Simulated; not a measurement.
**Run report: C₇H₁₆BN (charge +1), single-point calculation**

- system: C₇H₁₆BN, charge +1, multiplicity 2
- method: ROKS revPBE-d3bjatm/def2-SVP

The geometry comes from this level: PBE0-D4/def2-TZVP.

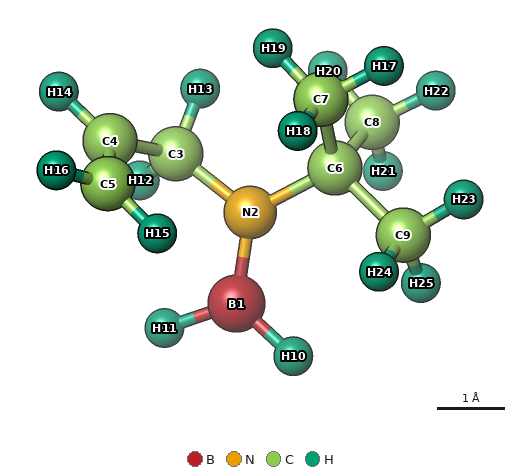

The structure as given in the input (ball-and-stick view, seen at a tilt; atoms are numbered from 1 in the order of the input). Bond lengths as drawn: B–H 1.19 to 1.20 Å, B–N 1.39 Å, C–C 1.32 to 1.53 Å, C–H 1.08 to 1.10 Å and C–N 1.46 to 1.48 Å.

## Input
```yaml
crystal:
  periodic: [false, false, false]
  atoms:
    - {symbol: B, position_ang: [-0.978192, 0.188008, -1.813848]}
    - {symbol: N, position_ang: [-0.450557, -0.237656, -0.600952]}
    - {symbol: C, position_ang: [0.206335, -1.536291, -0.562152]}
    - {symbol: C, position_ang: [1.627049, -1.561359, -1.037943]}
    - {symbol: C, position_ang: [2.287058, -0.567402, -1.609811]}
    - {symbol: C, position_ang: [-0.530855, 0.483971, 0.690231]}
    - {symbol: C, position_ang: [0.845182, 0.571402, 1.350204]}
    - {symbol: C, position_ang: [-1.502267, -0.252666, 1.615816]}
    - {symbol: C, position_ang: [-1.046909, 1.901066, 0.489111]}
    - {symbol: H, position_ang: [-1.511169, 1.246795, -1.938043]}
    - {symbol: H, position_ang: [-0.881601, -0.556054, -2.748201]}
    - {symbol: H, position_ang: [-0.365843, -2.237260, -1.179186]}
    - {symbol: H, position_ang: [0.169050, -1.948374, 0.450445]}
    - {symbol: H, position_ang: [2.121657, -2.522200, -0.906792]}
    - {symbol: H, position_ang: [1.828368, 0.402183, -1.768096]}
    - {symbol: H, position_ang: [3.310183, -0.693627, -1.942300]}
    - {symbol: H, position_ang: [0.752619, 1.077482, 2.313571]}
    - {symbol: H, position_ang: [1.540090, 1.138228, 0.729129]}
    - {symbol: H, position_ang: [1.284582, -0.410193, 1.533145]}
    - {symbol: H, position_ang: [-1.169006, -1.267241, 1.843557]}
    - {symbol: H, position_ang: [-2.490485, -0.313072, 1.155110]}
    - {symbol: H, position_ang: [-1.595531, 0.280927, 2.564369]}
    - {symbol: H, position_ang: [-1.045529, 2.413894, 1.453129]}
    - {symbol: H, position_ang: [-0.412315, 2.462170, -0.199158]}
    - {symbol: H, position_ang: [-2.064916, 1.913066, 0.099066]}
basis:
  gaussian: {orbitals: def2-SVP}
total_charge: 1
magnetization: {spin_polarized: false, initial_magnetization: 1}
hamiltonian: {xc: {name: revPBE}, dispersion: d3bjatm}
accuracy: high
```

Hardware: 4 CPU threads, shared host.

Run as:
```bash
dft run in.yaml --threads 4 --pin off --events-out ev --progress --plain --max-ram 46080MiB --backend cpu
```

## The program's output
```
Functional definition: revPBE
  name "revPBE"
  cite "Zhang & Yang, Phys. Rev. Lett. 80, 890 (1998) doi:10.1103/PhysRevLett.80.890"
  cite "Perdew, Burke & Ernzerhof, Phys. Rev. Lett. 77, 3865 (1996) doi:10.1103/PhysRevLett.77.3865"
  parameter kappa = 1.245
  parameter beta = 0.06672455060314922
  exchange = pbe_x(kappa = kappa, mu = beta*pi^2/3)
  correlation = pbe_c(beta = beta)
5334 factors; integrals over basis functions are off by at most 1.0e-8 eV
mean field evaluation 1: about -9640.8650 eV, gradient 1.0e2 eV
mean field evaluation 2: about -9640.8432 eV, gradient 1.0e2 eV
mean field evaluation 4: about -9652.6882 eV, gradient 7.2e1 eV
mean field evaluation 8: about -9665.2990 eV, gradient 2.2e1 eV
mean field evaluation 16: about -9667.4931 eV, gradient 2.4e-1 eV
mean field evaluation 32: about -9663.3457 eV, gradient 2.1e1 eV
mean field evaluation 64: about -9603.4015 eV, gradient 1.1e2 eV
mean field evaluation 96: about -9650.7660 eV, gradient 3.2e1 eV
mean field -9667.49540193 eV, -355.2739031573 hartree, gradient 2.0e-8 eV, S^2 0.750000; 8 other end points of the search recorded, 0 dependent functions left out
reference -9667.49540757 eV, -355.2739033645 hartree; 35, 34 occupied and 171, 172 virtual orbitals, 5334 factors
Total energy: -9669.24469695 eV, -355.3381885635 hartree
```

## Key numbers

```csv
quantity,value
outcome,converged
total energy,−9669.2447 eV
mean-field energy,−9667.4954 eV
dispersion energy,−1.7493 eV
⟨S²⟩,0.750
SCF solution under orbital rotations,stable
wall time,41 s (CPU time 2.2 min)
peak memory,1.8 GiB
```

Hardware: 4 threads of AMD EPYC 7R13. The machine was shared with other jobs. The program was a development build.
